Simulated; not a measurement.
# Formation energy of Se_P in GaP

Se on a P site (Se_P) in GaP (F4̄3m), in a supercell of 54 atoms. The total energies were computed with r²SCAN. Formation energies are given with chemical potentials of the pure elements. For P that is the P-rich limit. Other conditions shift all charge states alike, by an amount that depends on the compounds of Se too. The solid line is the lowest formation energy, dotted lines continue each charge state, and the slope is the charge.

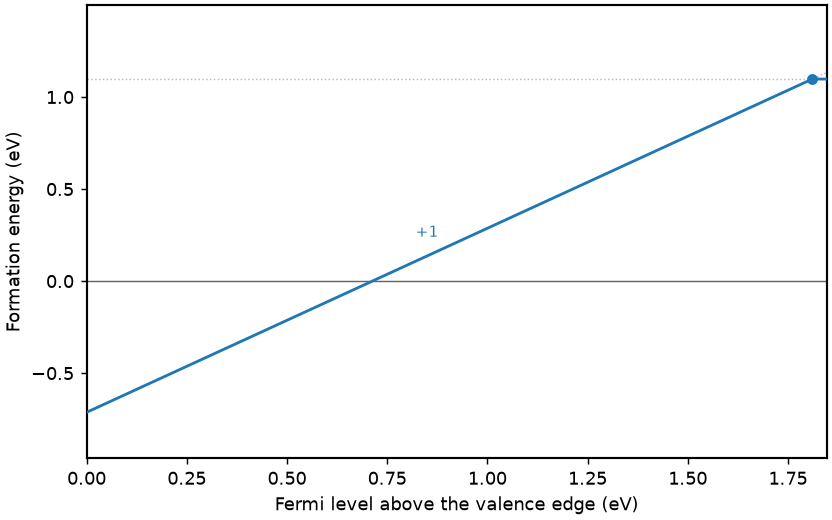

**Which charge state is the lowest with the Fermi level 1.1 eV above the valence edge, and what does the defect cost there?** +1, at 0.39 eV.

**Where is the level ε(+1/0)?** 1.81 eV above the valence edge, which is 0.04 eV below the conduction edge.

**Does it act as a donor or an acceptor when the Fermi level is in the middle of the gap?** As a donor: it is positively charged.

Levels within about 0.2 eV of a band edge can't be told from shallow ones in a cell of 54 atoms. Where a line runs below zero the crystal would take up the defect until the Fermi level has moved. Charge states from +1 to −1 were run. In charge state −1 carriers would sit in a band of the host, so it is left out. Charged states carry corrections for the periodic images and the potential's zero, of up to 0.23 eV. The gap is 1.85 eV in r²SCAN, as a rule still less than the measured one. Se is taken from the pure element. If one of its compounds is more stable under these conditions, the defect costs more, by the same amount in every charge state.

Wall times in the study that this comes from, which may hold more runs than are used here, all on 4 threads of Arm Neoverse V1, shared host:

| run | level | formula | atoms | charge | k-mesh | cutoff | runs | wall time |
| --- | --- | --- | --- | --- | --- | --- | --- | --- |
| relaxation of atoms | r2SCAN | Ga27P26Se | 54 | -1 | 2×2×2 | 500 eV | 1 | 10 min |
| relaxation of atoms | r2SCAN, spin-polarised | Ga27P26Se | 54 | 0 | 2×2×2 | 500 eV | 1 | 23 min |
| relaxation of atoms | r2SCAN | Ga27P26Se | 54 | +1 | 2×2×2 | 500 eV | 1 | 8.2 min |
| relaxation of atoms | r2SCAN, spin-polarised | Ga27P26Se | 54 | -1 | 2×2×2 | 500 eV | 1 | 23 min |
| relaxation of atoms | r2SCAN | GaP | 2 | 0 | 6×6×6 | 500 eV | 1 | 2.5 s |
| SCF, from a saved state | r2SCAN | Ga27P26Se | 54 | -1 | 2×2×2 | 500 eV | 1 | 1.8 min |
| SCF, from a saved state | r2SCAN, spin-polarised | Ga27P26Se | 54 | 0 | 2×2×2 | 500 eV | 3 | 6.7 to 7.5 min each |
| SCF and fields at the nuclei, from a saved state | r2SCAN, spin-polarised | Ga27P26Se | 54 | 0 | 2×2×2 | 500 eV | 1 | 3.5 min |
| SCF, from a saved state | r2SCAN | Ga27P26Se | 54 | +1 | 2×2×2 | 500 eV | 1 | 1.8 min |
| SCF and fields at the nuclei, from a saved state | r2SCAN, spin-polarised | Ga27P26Se | 54 | -1 | 2×2×2 | 500 eV | 1 | 3.6 min |
| SCF and bands | r2SCAN | GaP | 2 | 0 | 6×6×6 | 500 eV | 1 | 3.9 s |
| place-levels (post-processing) | r2SCAN | Ga27P26Se | 54 | 0 | – | – | 1 | 0.47 s |

Each time is that of one step. Some steps read the files of earlier runs, which need not all be listed here.
